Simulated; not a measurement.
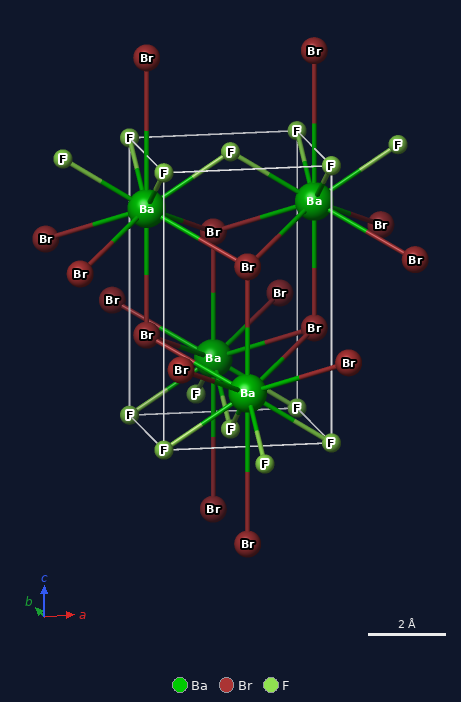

Figure 1. The input geometry (ball-and-stick view of the cell of the calculation, seen slightly off an axis; bonded neighbours outside the cell are drawn too). An atom can appear more than once, as a periodic image.

**Run report: BaBrF, single-point calculation**

The run: single-point calculation of BaBrF (P4/nmm, 6 atoms in the cell). Method and program: DFT, PBEsol, plane waves, PAW, no spin polarisation.

The structure derives from a Materials Project entry.

Input:
```yaml
crystal:
  lattice:
    - [4.4575167674, 0.0, 0.0]
    - [0.0, 4.4575167674, 0.0]
    - [0.0, 0.0, 7.3885491206]
  atoms:
    - { symbol: Ba, position: [0.0, 0.5, 0.8081242954] }
    - { symbol: Ba, position: [0.5, 0.0, 0.1918757046] }
    - { symbol: Br, position: [0.5, 0.0, 0.6481985031] }
    - { symbol: Br, position: [0.0, 0.5, 0.3518014969] }
    - { symbol: F, position: [0.5, 0.5, 0.0] }
    - { symbol: F, position: [0.0, 0.0, 0.0] }
basis:
  ecutwfc: 420
kpoints:
  mp_grid: { grid: [6, 6, 4] }
hamiltonian:
  xc: pbesol
scf:
  occupations: { method: gaussian, width: 0.02 }
  lower_state_search: "off"
  initial_density: { chi_scale: 0.1 }
output:
  forces: true
  eigenvalues: true
  stress: true
```

Launch command:
```bash
dft run input.yaml --threads 8 --pin off --max-ram 16384MiB --backend cpu --events-out ev --progress --plain --runs-dir out
```

What the program printed:
```
Engine: dft, aarch64-unknown-linux-gnu
Pseudopotentials: kind: paw
Pseudopotential: Ba, paw, valence charge 10, recommended cutoff 420 eV (normal), Ba.paw
Pseudopotential: Br, paw, valence charge 7, recommended cutoff 420 eV (normal), Br.paw
Pseudopotential: F, paw, valence charge 7, recommended cutoff 420 eV (normal), F.paw
Functional definition: PBEsol
  exchange = pbesol_x
  correlation = pbesol_c
Crystal: 6 atoms, lattice volume = 146.806 Å³
Basis set: ecut = 420 eV, 2921 PW (Γ), exchange–correlation on 60×60×100 points (8 copies of the dense FFT grid, shifted against one another)
Bands: 30, of which v1, the nominal top of the filled ones, is band 24 counted from 1 (23 counted from 0)
Symmetry: 16 space group operations
Space group: P4/nmm (ITA 129), of the structure as read, at distance tolerance 5.3e-5 Å
k-points: 30 of 144
Non-local potential: Ba, projectors of the file, l = 0: 3, l = 1: 2, l = 2: 2, l = 3: 2
Non-local potential: Br, projectors of the file, l = 0: 2, l = 1: 2, l = 2: 2
Non-local potential: F, projectors of the file, l = 0: 2, l = 1: 2, l = 2: 1
PAW form: soft (Blöchl's): semilocal exchange-correlation on the pseudo side does not see the compensation charge
PAW frozen core: Ba, regenerated for the run's functional, and the local potential with it (the file was generated under x = pbe(κ = 0.804, μ = 0.2195149727645171), c = pbe(β = 0.06672455060314922))
PAW frozen core: Br, regenerated for the run's functional, and the local potential with it (the file was generated under x = pbe(κ = 0.804, μ = 0.2195149727645171), c = pbe(β = 0.06672455060314922))
PAW frozen core: F, regenerated for the run's functional, and the local potential with it (the file was generated under x = pbe(κ = 0.804, μ = 0.2195149727645171), c = pbe(β = 0.06672455060314922))
PAW one-centre angular grid: Ba, 194 points (default); XC on 64 Gauss nodes
PAW one-centre angular grid: Br, 110 points (default); XC on 64 Gauss nodes
PAW one-centre angular grid: F, 110 points (default); XC on 64 Gauss nodes
Initial density: superposition of atomic densities (chi_scale 0.1, normalization cell, long waves kept (reshape's long-wave potential 0.14 eV rms))
Initial wavefunctions: pseudopotential atomic-orbital guess
Functional: x = pbesol(κ = 0.804, μ = 0.12345679012345678), c = pbesol(β = 0.046)
SCF iter   1: F=—  HF=-18822.177817 eV  |F-HF|=—  |Δ(HF+E_count)|=         —  Δρ=1.83e-1  dr2=5.11e1  ethr=3.10e-3  ⟨swp⟩=10.3  Hψ=5830  notcnv=0
preconditioner: auto → Resta (q_TF=auto, 2.265 Å⁻¹)  ε∞=4.0  [insulator: Δε(μ)=1.220 eV  Ē_g=11.730 eV  σ=0.020 eV  W_gap=1.00  n_scr=36 (ndim 8)  ℏωp=20.3 eV  f_vac=0.000  D(μ)=0.00/eV (n_scr^D=0)  ε∞_Penn≈4.0]
SCF iter   2: F=—  HF=-18814.787923 eV  |F-HF|=—  |Δ(HF+E_count)|=    7.39e0  Δρ=1.03e-1  dr2=8.53e0  ethr=3.10e-3  ⟨swp⟩=5.6  Hψ=2788  notcnv=0  defer=46
SCF iter   3: F=—  HF=-18812.520497 eV  |F-HF|=—  |Δ(HF+E_count)|=    2.27e0  Δρ=2.40e-2  dr2=7.73e-1  ethr=3.10e-3  ⟨swp⟩=3.8  Hψ=2113  notcnv=0  defer=45
SCF iter   4: F=—  HF=-18812.363431 eV  |F-HF|=—  |Δ(HF+E_count)|=   1.57e-1  Δρ=1.14e-2  dr2=2.20e-1  ethr=1.61e-3  ⟨swp⟩=3.1  Hψ=2070  notcnv=0  defer=45
SCF iter   5: F=—  HF=-18812.309018 eV  |F-HF|=—  |Δ(HF+E_count)|=   5.44e-2  Δρ=1.67e-3  dr2=7.13e-3  ethr=4.58e-4  ⟨swp⟩=3.3  Hψ=1485  notcnv=0  defer=45
SCF iter   6: F=—  HF=-18812.308120 eV  |F-HF|=—  |Δ(HF+E_count)|=   8.98e-4  Δρ=7.30e-4  dr2=9.42e-4  ethr=1.49e-5  ⟨swp⟩=2.6  Hψ=1711  notcnv=0  defer=30
automatic band count: iteration 6 solves 29 bands in place of 30: the levels show a gap, and the empty bands left out lie too high to hold charge; the band table lists the bands solved (type scf.n_extra_bands for more)
SCF iter   7: F=—  HF=-18812.307927 eV  |F-HF|=—  |Δ(HF+E_count)|=   1.93e-4  Δρ=1.54e-4  dr2=4.98e-5  ethr=1.96e-6  ⟨swp⟩=2.2  Hψ=1412  notcnv=0
automatic band count: iteration 7 solves 28 bands in place of 29: the levels show a gap, and the empty bands left out lie too high to hold charge; the band table lists the bands solved (type scf.n_extra_bands for more)
SCF iter   8: F=—  HF=-18812.308083 eV  |F-HF|=—  |Δ(HF+E_count)|=   1.57e-4  Δρ=4.88e-5  dr2=6.17e-6  ethr=1.04e-7  ⟨swp⟩=2.3  Hψ=1221  notcnv=0
SCF iter   9: F=—  HF=-18812.308082 eV  |F-HF|=—  |Δ(HF+E_count)|=   1.49e-6  Δρ=2.69e-5  dr2=1.31e-6  ethr=1.29e-8  ⟨swp⟩=2.5  Hψ=1470  notcnv=0
SCF iter  10: F=-18812.308081 eV  HF=-18812.308081 eV  |F-HF|=4.73e-11  |Δ(HF+E_count)|=   3.68e-7  Δρ=1.29e-6  dr2=3.50e-9  ethr=2.08e-10  ⟨swp⟩=6.8  Hψ=5502  notcnv=0
SCF 1 converged in 10 iterations: F = -18812.308081 eV  dr2 = 3.50e-9
  greatest PAW one-centre occupation: 0.955 electrons in one spin orbital (limit 2), on the Ba atom at site 1 (counted from 0), in its partial waves of l = 0
```

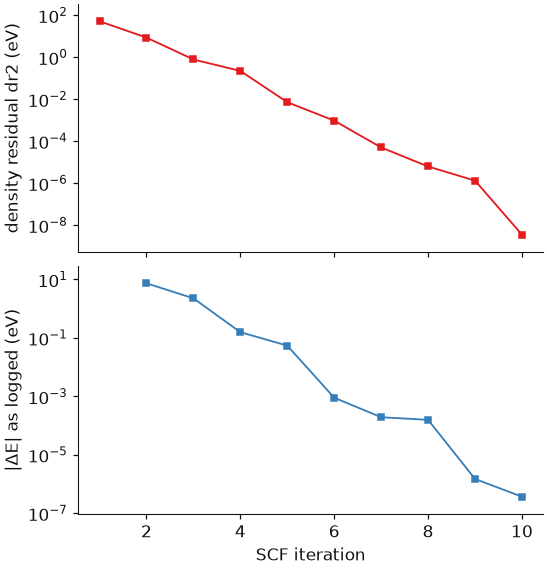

Figure 2. Convergence of the self-consistent field: density residual dr2 and size of the energy change against the SCF iteration. The residual falls at every step.

```
SCF converged after 10 iterations
Free energy (F): -18812.308081 eV
Harris-Foulkes:  -18812.308081 eV  (|F-HF|=4.73e-11)
Internal energy: -18812.308081 eV  (E = F + TS)
E sigma→0 (E₀):  -18812.308081 eV
Fermi energy:    7.417326 eV
--- Per-component energies (eV) ---
  E_band       = -152.845334
  E_kinetic    = 1019.982201
  E_local      = -2495.902269  (includes V_loc(G=0)·N_el)
  E_nonlocal   = 405.098865
  E_hartree    = 916.626959
  E_xc         = -1018.051971
  E_vxc        = -686.871611  (∫ρ·V_xc dr)
  E_paw        = -15073.476290  (= ΣΔE_a)
  E_vpaw       = -228.412459  (= ΣTr[D̂ρ^β])
  E_aug_tail   = 0.004067  (compensation charges beyond the density's cutoff)
  E_ewald      = -2567.161935
  E_core_change = 0.572292  (= ΣΔE_core)
  E_smearing   = -0.000000  (= −TS)
  E_closure    = -0.000000  (closes the sum)
  Σ components = -18812.308081   (vs F -18812.308081, Δ=0.00e0)
--- Forces (eV/Å), atoms counted from 1 ---
  atom   1  Ba     0.00000000     0.00000000    -0.00001619
  atom   2  Ba     0.00000000     0.00000000     0.00001619
  atom   3  Br     0.00000000     0.00000000    -0.00027406
  atom   4  Br     0.00000000     0.00000000     0.00027406
  atom   5  F      0.00000000     0.00000000     0.00000000
  atom   6  F      0.00000000     0.00000000    -0.00000000
  max |Σ_I F_I| component: 2.08e-17 eV/Å
--- Stress (GPa, compression-positive) ---
       -0.004743       0.000000       0.000000
        0.000000      -0.004743       0.000000
        0.000000       0.000000      -0.005041
  P = ⅓ Tr σ = -0.0048 GPa (-0.048 kbar)
--- Band table (eV; the first three rows and the last of 30) ---
  k-point 0: bands = ["-19.9113", "-19.7089", "-15.8816", "-15.8717", "-7.8215", "-7.4083", "-5.1716", "-5.1716", "-4.8618", "-4.8576", "-4.8576", "-4.7015", "1.9506", "2.0687", "2.1718", "2.1718", "2.6623", "2.6623", "3.7461", "4.2191", "4.2191", "5.0279", "5.0843", "5.0843", "9.7503", "10.4371", "11.1206", "11.3890"]
  k-point 1: bands = ["-19.9095", "-19.7108", "-15.8816", "-15.8715", "-7.8414", "-7.3964", "-5.1649", "-5.1649", "-4.8652", "-4.8652", "-4.8459", "-4.6872", "1.9133", "2.0673", "2.1811", "2.1811", "2.6382", "2.6382", "3.8037", "4.2727", "4.2727", "4.7693", "5.0507", "5.0507", "9.9343", "10.8688", "11.0612", "11.5660"]
  k-point 2: bands = ["-19.9077", "-19.7127", "-15.8816", "-15.8713", "-7.8600", "-7.3859", "-5.1578", "-5.1578", "-4.8731", "-4.8731", "-4.8296", "-4.6731", "1.8745", "2.0660", "2.1913", "2.1913", "2.6136", "2.6136", "3.9232", "4.3308", "4.3308", "4.4672", "5.0119", "5.0119", "10.4070", "10.4624", "11.4115", "11.7143"]
  k-point 29: bands = ["-19.7061", "-19.7061", "-16.0438", "-16.0438", "-7.5397", "-7.5397", "-5.1968", "-5.1968", "-5.0548", "-5.0548", "-4.8639", "-4.8639", "1.9473", "1.9473", "2.6120", "2.6120", "2.7363", "2.7363", "3.4692", "3.4692", "4.4234", "4.4234", "4.7565", "4.7565", "12.0103", "12.0103", "12.2465", "12.2465"]
```

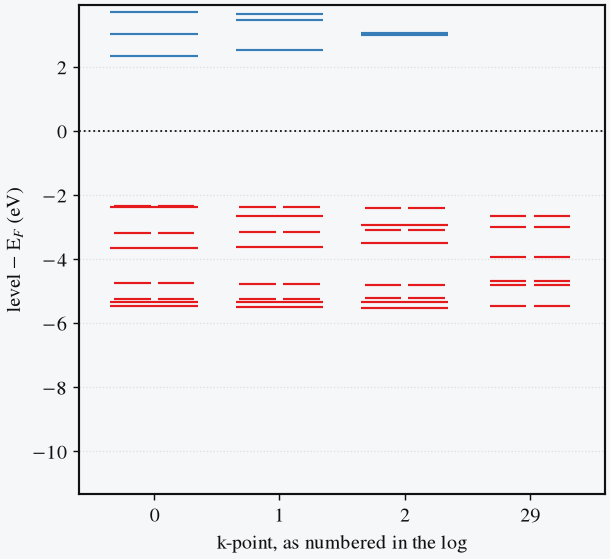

Figure 3. Kohn–Sham levels near the Fermi level (dotted) at the few k-points that the log prints; levels within 0.02 eV of each other stand side by side. Among these points the highest filled and lowest empty levels are 4.67 eV apart, which is the gap on the mesh.

Summary:

| quantity | value |
| --- | --- |
| outcome | converged |
| space group (tolerance 0.01 Å) | P4/nmm (129) |
| electrons treated | 48 |
| free energy | −18812.3081 eV |
| Fermi energy | 7.417 eV |
| gap on the k-point mesh | 4.67 eV |
| pressure | 0.00 GPa |
| largest force (length of the vector) | under 0.001 eV/Å |
| hardware | 8 threads of Arm Neoverse V2, 112 GiB of memory available, shared host |
| wall time | 1.8 s (CPU time 12 s) |
| peak memory | 0.59 GiB |

Notes:

Settings chosen away from the usual ones: scf.lower_state_search set to off; scf.initial_density.chi_scale set to 0.1.
